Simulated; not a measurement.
## Single-point calculation of InP

The run: single-point calculation of InP (2 atoms in the cell). Method and program: DFT, r2SCAN, plane waves, PAW, no spin polarisation.

The structure derives from a Materials Project entry. Figures and captions count atoms from 1; the log counts them from 0 in places.

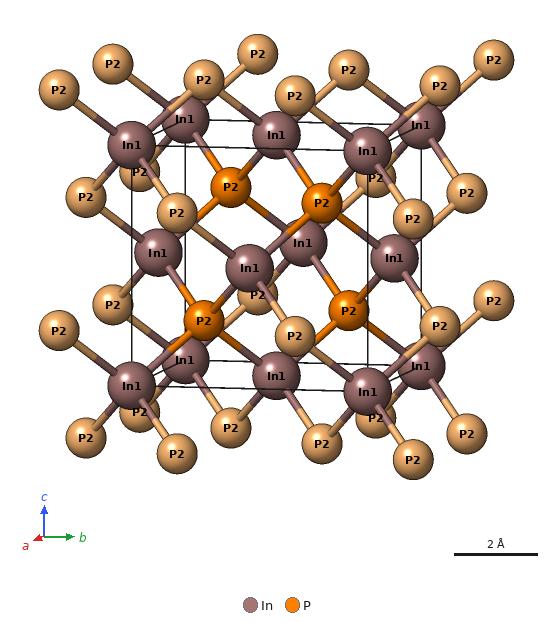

Fig. 1: The structure (ball-and-stick view of the cell 4 times as large as that of the calculation, set on its symmetry axes, seen slightly off an axis; neighbours outside the cell are drawn fainter; atoms are numbered from 1 in the order of the input). Near neighbours in the crystal (not all of them lie inside the picture): In has 4 P at 2.55 Å; P has 4 In at 2.55 Å.

The input
```yaml
crystal:
  lattice:
    - [0.0, 2.9395121605, 2.9395121605]
    - [2.9395121605, 0.0, 2.9395121605]
    - [2.9395121605, 2.9395121605, 0.0]
  atoms:
    - { symbol: In, position: [0.0, 0.0, 0.0] }
    - { symbol: P, position: [0.25, 0.25, 0.25] }
basis:
  ecutwfc: 500
kpoints:
  mp_grid: { grid: [8, 8, 8] }
hamiltonian:
  xc: r2scan
scf:
  occupations: { method: tetrahedron }
output:
  forces: true
  eigenvalues: true
  stress: true
```

Hardware: 1 thread of Arm Neoverse V1, 24 GiB of memory available, shared host.

Command:
```bash
dft run input.yaml --threads 1 --pin off --max-ram 2560MiB --backend cpu --events-out ev --progress --plain --runs-dir out
```

What the program printed
```
Warning: output.forces, output.stress, relax.cell or npt_langevin: where a Kohn–Sham band that disperses or a degenerate level is filled in part under the method tetrahedron, the forces or the stress that this run publishes need not agree with its energy (scf.occupations.method in the input reference, under Limitations); prefer a smearing scheme for the forces or the stress
Engine: dft, aarch64-unknown-linux-gnu
Pseudopotentials: kind: paw
Pseudopotential: In, paw, valence charge 13, recommended cutoff 500 eV (meta_gga), In.paw
Pseudopotential: P, paw, valence charge 5, recommended cutoff 500 eV (meta_gga), P.paw
Functional definition: r2SCAN
  parameter k0 = 0.174
  parameter k1 = 0.065
  parameter a1 = 4.9479
  exchange = r2scan_x(k0 = k0, k1 = k1, a1 = a1)
  correlation = r2scan_c
Crystal: 2 atoms, lattice volume = 50.799 Å³
Basis set: ecut = 500 eV, 1243 PW (Γ), exchange–correlation on 128×128×128 points (64 copies of the dense FFT grid, shifted against one another)
Bands: 13, of which v1, the nominal top of the filled ones, is band 9 counted from 1 (8 counted from 0)
Symmetry: 24 space group operations
Space group: F-43m (ITA 216), of the structure as read, at distance tolerance 3.7e-5 Å
k-points: 29 of 512 (time reversal used)
Non-local potential: In, projectors of the file, l = 0: 2, l = 1: 2, l = 2: 2, l = 3: 2
Non-local potential: P, projectors of the file, l = 0: 2, l = 1: 2, l = 2: 2
PAW form: soft (Blöchl's): semilocal exchange-correlation on the pseudo side does not see the compensation charge
PAW frozen core: In, regenerated for the run's functional (the file was generated under x = pbe(κ = 0.804, μ = 0.2195149727645171), c = pbe(β = 0.06672455060314922))
PAW frozen core: P, regenerated for the run's functional (the file was generated under x = pbe(κ = 0.804, μ = 0.2195149727645171), c = pbe(β = 0.06672455060314922))
PAW one-centre angular grid: In, 590 points (default); XC on 289 of its mesh's 2783 points in the sphere
PAW one-centre angular grid: P, 302 points (default); XC on 160 Gauss nodes
Initial density: superposition of atomic densities (neutral atoms: chi_scale 0, normalization atom), corrected by the library's trained network
Initial wavefunctions: pseudopotential atomic-orbital guess
Functional: x = r2scan, c = r2scan; τ floored in thin density (d = 2e-4 eV/Å³)
SCF iter   1: F=—  HF=-6371.728395 eV  |F-HF|=—  |Δ(HF+E_count)|=         —  Δρ=6.85e-3  dr2=1.83e-2  dr2_τ=1.09e-2  ethr=1.77e-3  ⟨swp⟩=6.4  Hψ=2653  notcnv=0
preconditioner: auto → none  [insulator: Δε(μ)=1.051 eV  Ē_g=15.527 eV  n_scr=14 (ndim 8)  ℏωp=22.1 eV  f_vac=0.022  ε∞_Penn≈3.0]
SCF iter   2: F=—  HF=-6371.735707 eV  |F-HF|=—  |Δ(HF+E_count)|=   7.31e-3  Δρ=1.83e-3  dr2=1.95e-3  dr2_τ=1.13e-4  ethr=1.02e-4  ⟨swp⟩=3.0  Hψ=1089  notcnv=0
SCF iter   3: F=—  HF=-6371.735704 eV  |F-HF|=—  |Δ(HF+E_count)|=   3.30e-6  Δρ=1.09e-3  dr2=3.56e-4  dr2_τ=1.06e-5  ethr=1.08e-5  ⟨swp⟩=3.2  Hψ=772  notcnv=0
SCF iter   4: F=—  HF=-6371.735797 eV  |F-HF|=—  |Δ(HF+E_count)|=   9.31e-5  Δρ=4.23e-4  dr2=5.47e-5  dr2_τ=9.95e-7  ethr=1.98e-6  ⟨swp⟩=2.6  Hψ=548  notcnv=0
SCF iter   5: F=—  HF=-6371.735805 eV  |F-HF|=—  |Δ(HF+E_count)|=   7.97e-6  Δρ=7.02e-5  dr2=1.47e-6  dr2_τ=3.87e-8  ethr=3.04e-7  ⟨swp⟩=3.1  Hψ=749  notcnv=0
SCF iter   6: F=-6371.735805 eV  HF=-6371.735805 eV  |F-HF|=1.36e-8  |Δ(HF+E_count)|=   4.53e-7  Δρ=1.08e-5  dr2=3.79e-8  dr2_τ=1.26e-9  ethr=5.56e-10  ⟨swp⟩=4.1  Hψ=1801  notcnv=0
SCF 1 converged in 6 iterations: F = -6371.735805 eV  dr2 = 3.79e-8
  greatest PAW one-centre occupation: 0.981 electrons in one spin orbital (limit 2), on the In atom at site 0 (counted from 0), in its partial waves of l = 2
SCF converged after 6 iterations
Stability not checked: this state was not tested for a lower state beside it, because cold or Methfessel-Paxton smearing, or corrected tetrahedra, fill the levels in a way that the test cannot read (fill_not_monotonic; see scf.lower_state_search)
Free energy (F): -6371.735805 eV
Harris-Foulkes:  -6371.735805 eV  (|F-HF|=1.36e-8)
Internal energy: -6371.735805 eV  (E = F + TS)
E sigma→0 (E₀):  -6371.735805 eV
Fermi energy:    6.701071 eV
--- Per-component energies (eV) ---
  E_band       = -63.384863
  E_kinetic    = 313.131988
  E_local      = -1405.274396  (includes V_loc(G=0)·N_el)
  E_nonlocal   = 401.566996
  E_hartree    = 555.300436
  E_xc         = -258.976389
  E_vxc        = -171.202640  (∫ρ·V_xc dr)
  E_paw        = -4761.393398  (= ΣΔE_a)
  E_vpaw       = -322.424415  (= ΣTr[D̂ρ^β])
  E_aug_tail   = 0.000008  (compensation charges beyond the density's cutoff)
  E_vtau       = 10.219771  (kinetic-family band-sum trace: ∫τ·v_τ [+ j·A + Jᵃ·Aᵃ] dr)
  E_ewald      = -1216.965754
  E_core_change = 0.874704  (= ΣΔE_core)
  E_smearing   = -0.000000  (= −TS)
  E_closure    = -0.000000  (closes the sum)
  Σ components = -6371.735805   (vs F -6371.735805, Δ=0.00e0)
--- Forces (eV/Å), atoms counted from 1 ---
  atom   1  In     0.00000000    -0.00000000     0.00000000
  atom   2  P     -0.00000000     0.00000000     0.00000000
  max |Σ_I F_I| component: 7.40e-17 eV/Å
--- Stress (GPa, compression-positive) ---
        0.998729      -0.000000      -0.000000
        0.000000       0.998729       0.000000
       -0.000000       0.000000       0.998729
  P = ⅓ Tr σ = 0.9987 GPa (9.987 kbar)
--- Band table (eV; the first three rows and the last of 29) ---
  k-point 0: bands = ["-7.9873", "-7.9873", "-7.9873", "-7.8239", "-7.8239", "-5.2332", "6.7011", "6.7011", "6.7011", "7.8122", "11.1278", "11.1278", "11.1278"]
  k-point 1: bands = ["-8.0077", "-7.9795", "-7.9795", "-7.8237", "-7.8237", "-5.0480", "5.2042", "6.5126", "6.5126", "8.7024", "11.2897", "11.4125", "11.4125"]
  k-point 2: bands = ["-8.0539", "-7.9629", "-7.9629", "-7.8210", "-7.8210", "-4.5327", "3.2336", "6.1334", "6.1334", "8.8461", "11.8438", "11.8438", "12.4248"]
  k-point 28: bands = ["-8.1505", "-7.9226", "-7.8865", "-7.8445", "-7.8080", "-2.7174", "1.0273", "3.6803", "3.7416", "11.2746", "11.4489", "12.7125", "13.2778"]
```

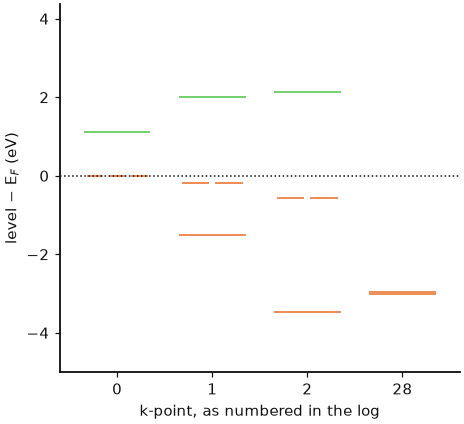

Fig. 2: Kohn–Sham levels near the Fermi level (dotted) at the few k-points that the log prints; levels within 0.02 eV of each other stand side by side. Among these points the highest filled and lowest empty levels are 1.11 eV apart, which is the gap on the mesh.

Summary

| quantity | value |
| --- | --- |
| outcome | converged |
| space group (tolerance 0.01 Å) | F-43m (216) |
| electrons treated | 18 |
| free energy | −6371.7358 eV |
| Fermi energy | 6.701 eV |
| gap on the k-point mesh | 1.11 eV |
| pressure | 1.00 GPa |
| largest force (length of the vector) | under 0.001 eV/Å |
| wall time | 5.5 s |
| peak memory | 0.45 GiB |

Remarks

Settings chosen away from the usual ones: scf.occupations.width removed; scf.occupations.method set to tetrahedron (from gaussian).
